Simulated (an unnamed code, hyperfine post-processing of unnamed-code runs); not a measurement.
## Muon sites in CaMnO3

Wanted: stable muon positions in CaMnO3, their energies and the fields they feel. The muon is a hydrogen atom in the runs.

Calculated with the unnamed code; DFT, PBE+U, plane-wave PAW, PAW set soft_2, collinear spin, scalar-relativistic.

## (1) The structure

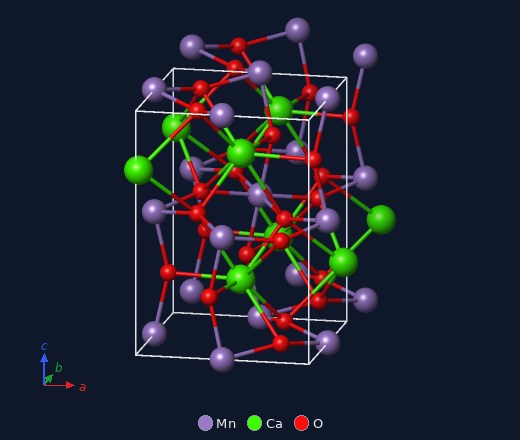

The starting structure, seen slightly off an axis (manganese light purple, calcium green, oxygen red). 1×2×1 cells are drawn. Some periodic images of atoms are drawn too.

The magnetic order is assumed, not searched for: a collinear antiferromagnetic pattern that fits the cell.

## (2) The host

The host is run first, to get the moments from which the muon runs start.

Contents of input.yaml:

```yaml
crystal:
  lattice:
    - [0.0, 0.0, -5.333444]
    - [5.398953, 0.0, 0.0]
    - [0.0, -7.571465, 0.0]
  atoms:
    - { symbol: Mn, position: [0.5, 0.0, 0.0], spin: 3.0 }
    - { symbol: Mn, position: [0.0, 0.5, 0.5], spin: 3.0 }
    - { symbol: Mn, position: [0.5, 0.0, 0.5], spin: -3.0 }
    - { symbol: Mn, position: [0.0, 0.5, 0.0], spin: -3.0 }
    - { symbol: Ca, position: [0.991755, 0.956213, 0.25] }
    - { symbol: Ca, position: [0.508245, 0.456213, 0.25] }
    - { symbol: Ca, position: [0.008245, 0.043787, 0.75] }
    - { symbol: Ca, position: [0.491755, 0.543787, 0.75] }
    - { symbol: O, position: [0.294015, 0.292015, 0.959915] }
    - { symbol: O, position: [0.205985, 0.792015, 0.540085] }
    - { symbol: O, position: [0.705985, 0.707985, 0.459915] }
    - { symbol: O, position: [0.794015, 0.207985, 0.040085] }
    - { symbol: O, position: [0.705985, 0.707985, 0.040085] }
    - { symbol: O, position: [0.794015, 0.207985, 0.459915] }
    - { symbol: O, position: [0.294015, 0.292015, 0.540085] }
    - { symbol: O, position: [0.205985, 0.792015, 0.959915] }
    - { symbol: O, position: [0.077747, 0.518471, 0.25] }
    - { symbol: O, position: [0.422253, 0.018471, 0.25] }
    - { symbol: O, position: [0.922253, 0.481529, 0.75] }
    - { symbol: O, position: [0.577747, 0.981529, 0.75] }
magnetization:
  spin_polarized: true
kpoints:
  mp_grid: { grid: [2, 2, 2] }
scf:
  lower_state_search: "off"
  occupations: { method: fermi_dirac, width: 0.05 }
hamiltonian:
  xc: pbe
  hubbard: [{ species: Mn, l: d, u_eff: 4 }]
output:
  efg:
    contact_densities: true
    quadrupole_moments_barn: { Mn: 0.33, Ca: -0.0408, O: -0.02558 }
  forces: true
```

Launch:

```sh
$ dft run input.yaml --threads 4 --pin off --max-ram 8192MiB --backend cpu --events-out ev --progress --plain --runs-dir out
```

Numbers of over 12 decimals in the logs are rounded to 6 here.

What it wrote:

```text
[...]
Engine: dft, aarch64-unknown-linux-gnu
Pseudopotentials: kind: paw
Pseudopotential: Mn, paw, valence charge 15, recommended cutoff 420 eV (normal), Mn.paw
Pseudopotential: Ca, paw, valence charge 10, recommended cutoff 420 eV (normal), Ca.paw
Pseudopotential: O, paw, valence charge 6, recommended cutoff 420 eV (normal), O.paw
Functional definition: PBE
  parameter kappa = 0.804
  parameter beta = 0.066725
  exchange = pbe_x(kappa = kappa, mu = beta*pi^2/3)
  correlation = pbe_c(beta = beta)
Crystal: 20 atoms, lattice volume = 218.020 Å³
Basis set: ecut = 420 eV, 4239 PW (Γ), exchange–correlation on 72×80×108 points (8 copies of the dense FFT grid, shifted against one another)
Bands: 112, of which v1, the nominal top of the filled ones, is band 86 counted from 1 (85 counted from 0)
Symmetry: 4 space group operations
[...]
atom   7  Ca     0.03624982     0.00000432    -0.02495059
  atom   8  Ca     0.03624982    -0.00000432     0.02495059
[...]
atom  17  O      0.00141118     0.00000088     0.00961018
  atom  18  O      0.00141118    -0.00000088    -0.00961018
  atom  19  O     -0.00141118    -0.00000088    -0.00961018
  atom  20  O     -0.00141118     0.00000088     0.00961018
  max |Σ_I F_I| component: 1.04e-17 eV/Å
--- PAW observables at the nuclei: V_zz in 10²¹ V/m², potentials from the cell's mean, atoms counted from 1 ---
[...]
atom   3  Mn V_zz =    -0.488383   η = 0.6990   by run symmetry: allowed   C_q = -3.8970 MHz
            electrostatic potential = -3027.244130 V   contact ρ = 87799.527581 e/Å³   contact ρ_s (e/Å³): all electrons +2.530774, valence -4.216805
  atom   4  Mn V_zz =    -0.488383   η = 0.6990   by run symmetry: allowed   C_q = -3.8970 MHz
            electrostatic potential = -3027.244130 V   contact ρ = 87799.527581 e/Å³   contact ρ_s (e/Å³): all electrons +2.530774, valence -4.216805
[...]
Occupation matrices written to <dir>
[key lines of the parts left out:]
SCF converged after 15 iterations
Magnetization: 0.0000 μB (86.0000 up, 86.0000 down)
Free energy (F): -29677.033936 eV
Fermi energy:    9.559233 eV
```

It took 10 s on 4 threads of Arm Neoverse V1, shared host; peak memory 1.1 GiB.

The magnetic ions carry 2.74 μB in their spheres.

The cell carries a net spin moment of 0.00 μB and an absolute one of 13.66 μB, so the moments cancel.

## (3) Start at (0.191, 0.072, 0.087), cell charge +1

The muon is put 1.62 Å from its nearest atom, a rough guess at a bonding site. The cell has one electron fewer, as for a bare positive muon.

input.yaml, as its differences from that of step 2:

```diff
@@ -6,6 +6,6 @@
   atoms:
-    - { symbol: Mn, position: [0.5, 0.0, 0.0], spin: 3.0 }
-    - { symbol: Mn, position: [0.0, 0.5, 0.5], spin: 3.0 }
-    - { symbol: Mn, position: [0.5, 0.0, 0.5], spin: -3.0 }
-    - { symbol: Mn, position: [0.0, 0.5, 0.0], spin: -3.0 }
+    - { symbol: Mn, position: [0.5, 0.0, 0.0], spin: 2.7 }
+    - { symbol: Mn, position: [0.0, 0.5, 0.5], spin: 2.7 }
+    - { symbol: Mn, position: [0.5, 0.0, 0.5], spin: -2.7 }
+    - { symbol: Mn, position: [0.0, 0.5, 0.0], spin: -2.7 }
     - { symbol: Ca, position: [0.991755, 0.956213, 0.25] }
@@ -26,4 +26,6 @@
     - { symbol: O, position: [0.577747, 0.981529, 0.75] }
+    - { symbol: H, position: [0.19125, 0.07176, 0.08695] }
 magnetization:
   spin_polarized: true
+total_charge: 1
 kpoints:
@@ -41 +43,5 @@
   forces: true
+# [... lines on directions and stored grids left out ...]
+relax:
+  f_tol: 0.03
+  max_steps: 35
```

What it wrote:

```text
[...]
Crystal: 21 atoms, lattice volume = 218.020 Å³
Basis set: ecut = 420 eV, 4239 PW (Γ), exchange–correlation on 72×80×108 points (8 copies of the dense FFT grid, shifted against one another)
Bands: 113, of which v1, the nominal top of the filled ones, is band 86 counted from 1 (85 counted from 0)
Symmetry: 1 space group operations
[...]
k-points: 8
[...]
Starting moments: Σ|m| = 10.8 μB on 4 of 21 sites
Starting magnetic order: compensated ferrimagnet; no operation exchanges its spin sublattices
[...]
SCF iter   1: F=—  HF=-29706.135000 eV  |F-HF|=—  |Δ(HF+E_count)|=         —  Δρ=1.09e-1 (↑1.08e-1 ↓1.09e-1)  dr2=8.79e1  dr2_m=2.18e0  M=0.083 μB ∫|m|=12.768 μB  β_m=1.00  ethr=3.10e-3  ⟨swp⟩=6.4  Hψ=7051  notcnv=0  defer=110
[...]
SCF iter   9: F=—  HF=-29700.305387 eV  |F-HF|=—  |Δ(HF+E_count)|=   3.45e-2  Δρ=9.19e-4 (↑8.58e-4 ↓9.19e-4)  dr2=9.52e-3  dr2_m=2.60e-4  M=0.000 μB ∫|m|=13.915 μB  β_m=0.30  ethr=3.06e-5  ⟨swp⟩=2.3  Hψ=2333  notcnv=0  defer=276
[...]
spin-set hold released at iteration 9 (site moments contracting): the magnetisation degrees of freedom join the quasi-Newton model from the next iteration; the mixer history was flushed
SCF iter  10: F=—  HF=-29700.324438 eV  |F-HF|=—  |Δ(HF+E_count)|=   1.91e-2  Δρ=5.78e-4 (↑5.78e-4 ↓5.64e-4)  dr2=1.51e-3  dr2_m=3.62e-4  M=0.000 μB ∫|m|=13.895 μB  β_m=0.57  ethr=5.54e-6  ⟨swp⟩=2.1  Hψ=2335  notcnv=0  defer=276
[...]
SCF iter  16: F=-29700.349326 eV  HF=-29700.349335 eV  |F-HF|=9.00e-6  |Δ(HF+E_count)|=   9.66e-6  Δρ=4.08e-5 (↑3.88e-5 ↓4.08e-5)  dr2=1.09e-5  dr2_m=3.68e-7  M=0.000 μB ∫|m|=13.711 μB  ethr=1.31e-8  ⟨swp⟩=7.8  Hψ=11788  notcnv=0
SCF 1 converged in 16 iterations: F = -29700.349326 eV  dr2 = 1.09e-5
[...]
relax step   1: F+E_penalty+E_count = -29700.34932592 eV  Δ(F+E_penalty+E_count) = +0.000e0 eV  max|allowed force component| = 3.046e0 eV/Å  Δτ_max = 0.0000 Å  (16 SCF iters, dr2 threshold 2.25e-5 eV, accepted)
[...]
relax step   2: F+E_penalty+E_count = -29701.67112866 eV  Δ(F+E_penalty+E_count) = -1.322e0 eV  max|allowed force component| = 1.701e0 eV/Å  Δτ_max = 0.1953 Å  (9 SCF iters, dr2 threshold 1.00e-4 eV, accepted)
[...]
relax step   5: F+E_penalty+E_count = -29703.25584741 eV  Δ(F+E_penalty+E_count) = -6.392e-1 eV  max|allowed force component| = 1.076e0 eV/Å  Δτ_max = 0.2000 Å  (9 SCF iters, dr2 threshold 1.00e-4 eV, accepted)
[...]
Free energy (F): -29703.429801 eV
[...]
Internal energy: -29703.429755 eV  (E = F + TS)
E sigma→0 (E₀):  -29703.429778 eV
Entropy (-TS):   -0.000046 eV (-0.002 meV/atom)
Fermi energy:    9.696929 eV
[...]
--- Forces (eV/Å), atoms counted from 1 ---
  atom   1  Mn    -0.00664668    -0.00149714    -0.00336349
  atom   2  Mn     0.00165658    -0.00086638     0.00194719
  atom   3  Mn     0.00106360    -0.00193867     0.00067671
  atom   4  Mn     0.00806220    -0.00264758     0.00150902
  atom   5  Ca     0.00064392    -0.00190971     0.00203287
  atom   6  Ca     0.00155275     0.00065276    -0.00046213
  atom   7  Ca    -0.00161550     0.00104530    -0.00031343
  atom   8  Ca     0.00319128     0.00336461    -0.00174873
[...]
atom  18  O     -0.00025615     0.00206797    -0.00037547
  atom  19  O     -0.00253319     0.00384122    -0.00155060
  atom  20  O     -0.00050097    -0.00077488     0.00141850
  atom  21  H     -0.00411001    -0.00207320     0.00441287
  max |Σ_I F_I| component: 1.53e-5 eV/Å
[...]
atom   1  Mn V_zz =    -2.839549   η = 0.7247   by run symmetry: allowed   C_q = -22.6578 MHz
[...]
atom   4  Mn V_zz =    +2.997553   η = 0.8785   by run symmetry: allowed   C_q = +23.9186 MHz
[...]
--- Band table (eV; the first three rows and the last of 16) ---
[...]
Occupation matrices written to <dir>
--- Relaxed structure (9 steps of the walk, 9 accepted, 0 SCFs on fresh bases) ---
  F+E_penalty+E_count = -29703.42980148 eV   max|allowed force component| = 8.061e-3 eV/Å
  atoms:
    - { symbol: Mn, position: [0.526564, -0.011599, 0.00481248] }
    - { symbol: Mn, position: [0.00133074, 0.498016, 0.503083] }
    - { symbol: Mn, position: [0.502349, -0.0038013, 0.502553] }
    - { symbol: Mn, position: [-0.00619229, 0.521817, 0.00210345] }
    - { symbol: Ca, position: [0.996744, 0.952263, 0.271418] }
    - { symbol: Ca, position: [0.507610, 0.452296, 0.264770] }
    - { symbol: Ca, position: [0.00128187, 0.033684, 0.733090] }
    - { symbol: Ca, position: [0.491681, 0.538022, 0.744937] }
    - { symbol: O, position: [0.288271, 0.278631, 0.971912] }
    - { symbol: O, position: [0.215102, 0.780662, 0.540727] }
    - { symbol: O, position: [0.713672, 0.709147, 0.466636] }
    - { symbol: O, position: [0.809327, 0.195347, 0.042973] }
    - { symbol: O, position: [0.698816, 0.694072, 0.042923] }
    - { symbol: O, position: [0.789521, 0.209112, 0.468103] }
    - { symbol: O, position: [0.289218, 0.281623, 0.540822] }
    - { symbol: O, position: [0.201096, 0.797456, 0.963227] }
    - { symbol: O, position: [0.074474, 0.516650, 0.251803] }
    - { symbol: O, position: [0.432094, 0.011335, 0.253927] }
    - { symbol: O, position: [0.926841, 0.481034, 0.754809] }
    - { symbol: O, position: [0.577037, 0.976224, 0.756764] }
    - { symbol: H, position: [0.154414, 0.159771, 0.0055555] }
[key lines of the parts left out:]
SCF converged after 8 iterations
Magnetization: 0.0000 μB (86.0000 up, 86.0000 down)
```

Wall time 84 s (4 threads); peak memory 1.1 GiB.

Relaxation path:

| step | energy less that of the first step (eV) | largest force component (eV/Å) |
| --- | --- | --- |
| 1 | 0.0000 | 3.0462 |
| 2 | -1.3218 | 1.7015 |
| 3 | -2.1952 | 2.6744 |
| 4 | -2.2673 | 5.8818 |
| 5 | -2.9065 | 1.0763 |
| 6 | -3.0475 | 0.3590 |
| 7 | -3.0734 | 0.2142 |
| 8 | -3.0801 | 0.0303 |
| 9 | -3.0805 | 0.0081 |

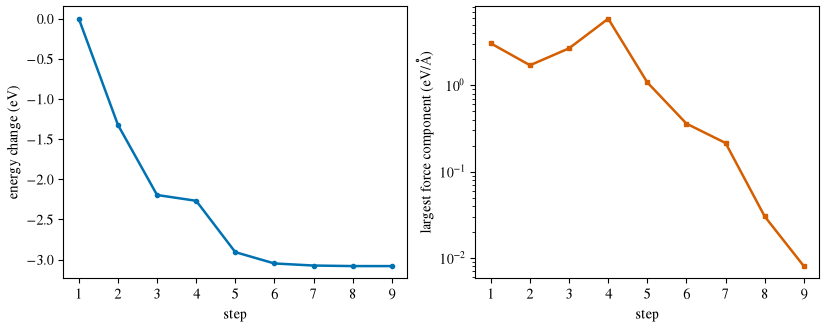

Energy and largest force along the relaxation.

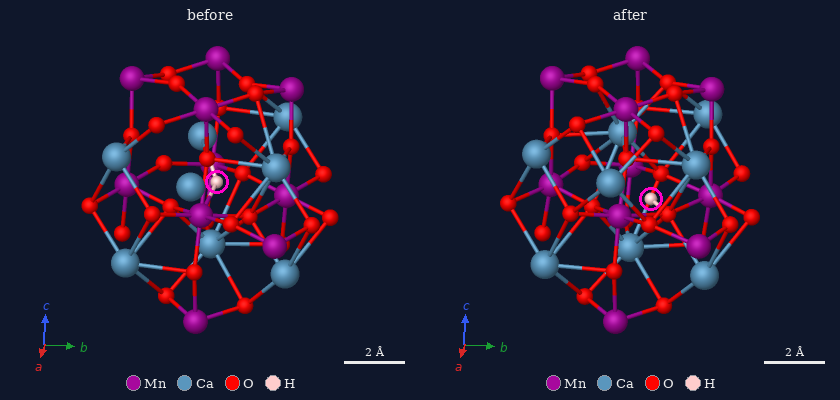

Before and after: the atoms that start within 5 Å of the centre. H21, which moves most, is ringed if it is among them. Bonds to atoms that aren't drawn are left out.

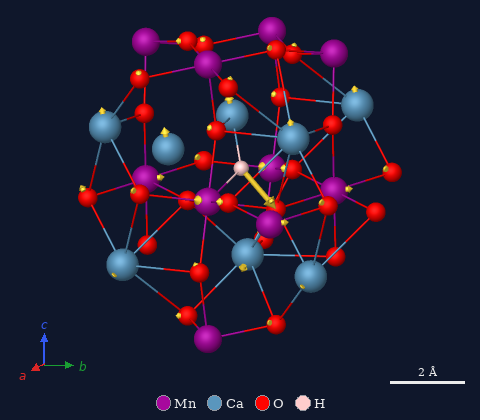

Displacements in the relaxation near the centre, exaggerated; the longest in the cell stands for 0.80 Å. Bonds to atoms that aren't drawn are left out.

The atoms that moved most (Å):

| atom | dx | dy | dz | length |
| --- | --- | --- | --- | --- |
| H21 | 0.475 | 0.616 | 0.196 | 0.803 |
| Ca5 | -0.021 | -0.162 | -0.027 | 0.166 |
| Mn1 | -0.063 | -0.036 | -0.142 | 0.159 |
| Ca7 | -0.055 | 0.128 | 0.037 | 0.144 |
| Mn4 | 0.118 | -0.016 | 0.033 | 0.123 |
| O9 | -0.072 | -0.091 | 0.031 | 0.120 |
| Ca6 | -0.021 | -0.112 | 0.003 | 0.114 |
| O12 | -0.068 | -0.022 | -0.082 | 0.109 |

The relaxed structure:

```cif
data_structure
_symmetry_space_group_name_H-M 'P 1'
_symmetry_Int_Tables_number 1
_cell_length_a 5.3334
_cell_length_b 5.3990
_cell_length_c 7.5715
_cell_angle_alpha 90.000
_cell_angle_beta 90.000
_cell_angle_gamma 90.000
_cell_volume 218.02
loop_
_atom_site_label
_atom_site_type_symbol
_atom_site_fract_x
_atom_site_fract_y
_atom_site_fract_z
_atom_site_occupancy
Mn1 Mn 0.52656 0.98840 0.00481 1
Mn2 Mn 0.00133 0.49802 0.50308 1
Mn3 Mn 0.50235 0.99620 0.50255 1
Mn4 Mn 0.99381 0.52182 0.00210 1
Ca5 Ca 0.99674 0.95226 0.27142 1
Ca6 Ca 0.50761 0.45230 0.26477 1
Ca7 Ca 0.00128 0.03368 0.73309 1
Ca8 Ca 0.49168 0.53802 0.74494 1
O9 O 0.28827 0.27863 0.97191 1
O10 O 0.21510 0.78066 0.54073 1
O11 O 0.71367 0.70915 0.46664 1
O12 O 0.80933 0.19535 0.04297 1
O13 O 0.69882 0.69407 0.04292 1
O14 O 0.78952 0.20911 0.46810 1
O15 O 0.28922 0.28162 0.54082 1
O16 O 0.20110 0.79746 0.96323 1
O17 O 0.07447 0.51665 0.25180 1
O18 O 0.43209 0.01133 0.25393 1
O19 O 0.92684 0.48103 0.75481 1
O20 O 0.57704 0.97622 0.75676 1
H21 H 0.15441 0.15977 0.00556 1
```

Nearest to the muon at the end: O 0.99 Å, O 1.87 Å, O 2.00 Å, Mn 2.13 Å, Mn 2.19 Å, Ca 2.32 Å. Contact field 0.020 T.

Local field by direction of the up moments, on the Cartesian axes of the input's lattice (dipolar tensor of the spin density, contact field, Lorentz field 0.000 T):

| moments along | dipolar field (T) | \|B\| (T) | precession (MHz) |
| --- | --- | --- | --- |
| x | -0.634, -0.008, -0.025 | 0.615 | 83.3 |
| y | -0.008, 0.024, -0.006 | 0.045 | 6.1 |
| z | -0.025, -0.006, 0.610 | 0.630 | 85.4 |

The relaxation ends 147 meV an atom lower, with a largest force component of 0.0081 eV/Å.

## (4) Start at (0.332, 0.201, 1.059), cell charge +1

The muon is put 0.92 Å from its nearest atom, a rough guess at a bonding site. The cell has one electron fewer, as for a bare positive muon.

input.yaml, as its differences from that of step 3:

```diff
@@ -26,3 +26,3 @@
     - { symbol: O, position: [0.577747, 0.981529, 0.75] }
-    - { symbol: H, position: [0.19125, 0.07176, 0.08695] }
+    - { symbol: H, position: [0.33155, 0.20121, 1.05943] }
 magnetization:
```

What it wrote:

```text
[...]
Crystal: 21 atoms, lattice volume = 218.020 Å³
Basis set: ecut = 420 eV, 4239 PW (Γ), exchange–correlation on 72×80×108 points (8 copies of the dense FFT grid, shifted against one another)
Bands: 113, of which v1, the nominal top of the filled ones, is band 86 counted from 1 (85 counted from 0)
[... 1 set-up line as in the run before ...]
[...]
k-points: 8
[...]
Starting moments: Σ|m| = 10.8 μB on 4 of 21 sites
[...]
SCF iter   1: F=—  HF=-29707.139095 eV  |F-HF|=—  |Δ(HF+E_count)|=         —  Δρ=1.10e-1 (↑1.08e-1 ↓1.10e-1)  dr2=9.00e1  dr2_m=2.10e0  M=-0.014 μB ∫|m|=12.716 μB  β_m=1.00  ethr=3.10e-3  ⟨swp⟩=6.3  Hψ=7107  notcnv=0  defer=130
[...]
- { symbol: Mn, position: [-0.00930828, 0.516072, -0.010092] }
    - { symbol: Ca, position: [0.990810, 0.947134, 0.257850] }
    - { symbol: Ca, position: [0.527572, 0.462215, 0.264122] }
    - { symbol: Ca, position: [0.010433, 0.038242, 0.740704] }
    - { symbol: Ca, position: [0.493581, 0.543850, 0.742743] }
    - { symbol: O, position: [0.290576, 0.282174, 0.969883] }
    - { symbol: O, position: [0.217992, 0.784397, 0.535404] }
    - { symbol: O, position: [0.720369, 0.715032, 0.459658] }
    - { symbol: O, position: [0.795578, 0.202691, 0.038346] }
    - { symbol: O, position: [0.706710, 0.702795, 0.039335] }
    - { symbol: O, position: [0.793960, 0.211401, 0.459164] }
    - { symbol: O, position: [0.294770, 0.286121, 0.540395] }
    - { symbol: O, position: [0.207198, 0.784921, 0.952722] }
    - { symbol: O, position: [0.083352, 0.505744, 0.244146] }
    - { symbol: O, position: [0.423523, 0.020878, 0.245575] }
    - { symbol: O, position: [0.925611, 0.479460, 0.747490] }
    - { symbol: O, position: [0.580364, 0.980949, 0.749227] }
    - { symbol: H, position: [0.245984, 0.250602, 1.094764] }
[key lines of the parts left out:]
SCF converged after 4 iterations
Magnetization: 0.0000 μB (86.0000 up, 86.0000 down)
Free energy (F): -29703.394384 eV
Fermi energy:    9.683969 eV
```

Run time: 68 s. Hardware: 4 threads; peak memory 1.1 GiB.

Relaxation path:

| step | energy less that of the first step (eV) | largest force component (eV/Å) |
| --- | --- | --- |
| 1 | 0.0000 | 5.9704 |
| 2 | -1.1824 | 2.5962 |
| 3 | -1.7630 | 0.7974 |
| 4 | -1.9003 | 0.3416 |
| 5 | -1.9429 | 0.3439 |
| 6 | -1.9514 | 0.1363 |
| 7 | -1.9520 | 0.0150 |
| 8 | -1.9520 | 0.0149 |

The atoms that moved most (Å):

| atom | dx | dy | dz | length |
| --- | --- | --- | --- | --- |
| H21 | 0.267 | -0.268 | 0.456 | 0.592 |
| Ca6 | 0.032 | -0.107 | -0.103 | 0.152 |
| Mn1 | -0.059 | 0.037 | -0.111 | 0.131 |
| Mn4 | 0.087 | 0.076 | 0.050 | 0.126 |
| O9 | -0.053 | -0.075 | 0.018 | 0.094 |
| O17 | -0.069 | 0.044 | -0.030 | 0.087 |
| O11 | 0.038 | 0.002 | -0.077 | 0.086 |
| O10 | -0.041 | 0.035 | -0.064 | 0.084 |

The relaxed structure:

```xyz
21
Lattice="0.0000 0.0000 -5.3334 5.3990 0.0000 0.0000 0.0000 -7.5715 0.0000" Properties=species:S:1:pos:R:3 pbc="T T T"
Mn   -0.0592    0.0370   -2.7780
Mn    2.6854   -3.7565   -0.0422
Mn    0.0005   -3.7611   -2.6865
Mn    2.7863    0.0764    0.0496
Ca    5.1135   -1.9523   -5.2844
Ca    2.4955   -1.9998   -2.8138
Ca    0.2065   -5.6082   -0.0556
Ca    2.9362   -5.6237   -2.6325
O     1.5234   -7.3434   -1.5498
O     4.2349   -4.0538   -1.1627
O     3.8604   -3.4803   -3.8420
O     1.0943   -0.2903   -4.2432
O     3.7944   -0.2978   -3.7692
O     1.1413   -3.4765   -4.2345
O     1.5448   -4.0916   -1.5721
O     4.2377   -7.2135   -1.1051
O     2.7305   -1.8485   -0.4446
O     0.1127   -1.8594   -2.2588
O     2.5886   -5.6596   -4.9367
O     5.2961   -5.6727   -3.0953
H     1.3530   -8.2890   -1.3119
```

Nearest to the muon at the end: O 0.99 Å, O 1.93 Å, O 1.98 Å, Mn 2.13 Å, Mn 2.17 Å, Ca 2.28 Å. Contact field 0.025 T.

Local field by direction of the up moments, on the Cartesian axes of the input's lattice (dipolar tensor of the spin density, contact field, Lorentz field 0.000 T):

| moments along | dipolar field (T) | \|B\| (T) | precession (MHz) |
| --- | --- | --- | --- |
| x | -0.031, -0.438, -0.018 | 0.438 | 59.4 |
| y | -0.438, 0.004, -0.434 | 0.617 | 83.6 |
| z | -0.018, -0.434, 0.027 | 0.437 | 59.2 |

The relaxation ends 93 meV an atom lower, with a largest force component of 0.015 eV/Å.

## (5) The sites together

| start | cell charge | energy above the lowest of this charge (eV) | nearest atoms (Å) | contact field (T) | precession, moments along x, y, z (MHz) |
| --- | --- | --- | --- | --- | --- |
| 1 | +1 | 0.00 | O 0.99, O 1.87 | 0.020 | 83.3, 6.1, 85.4 |
| 2 | +1 | 0.04 | O 0.99, O 1.93 | 0.025 | 59.4, 83.6, 59.2 |

## (6) Results

```json
{"lowest site found": "O 0.99, O 1.87 Å; precession 83.3, 6.1, 85.4 MHz for moments along x, y, z"}
```

What this shows: The positive muon binds to one O at 0.99 Å. With the assumed pattern its spin would precess in zero field at 83, 6 or 85 MHz for moments along x, y or z. The field hangs on the pattern, which need not be the crystal's real order. Only a few starting points were tried, so a lower site may exist. The muon is held at rest: its zero-point motion, several tenths of an eV, can reorder sites and changes contact couplings. A charged cell sits in a uniform background, and the muon's images lie only 5.3 Å apart, which can shift site energies by tenths of an eV.

[Logs are printed without paths, hosts, clocks, repeated set-up lines and the standing remarks that a program may print on its own settings, such as how far it seeks lower states.]

[Hosts, paths, dates, database ids (printed as entryN), source tags and the programs' standing remarks are cut or masked in the printed files.]
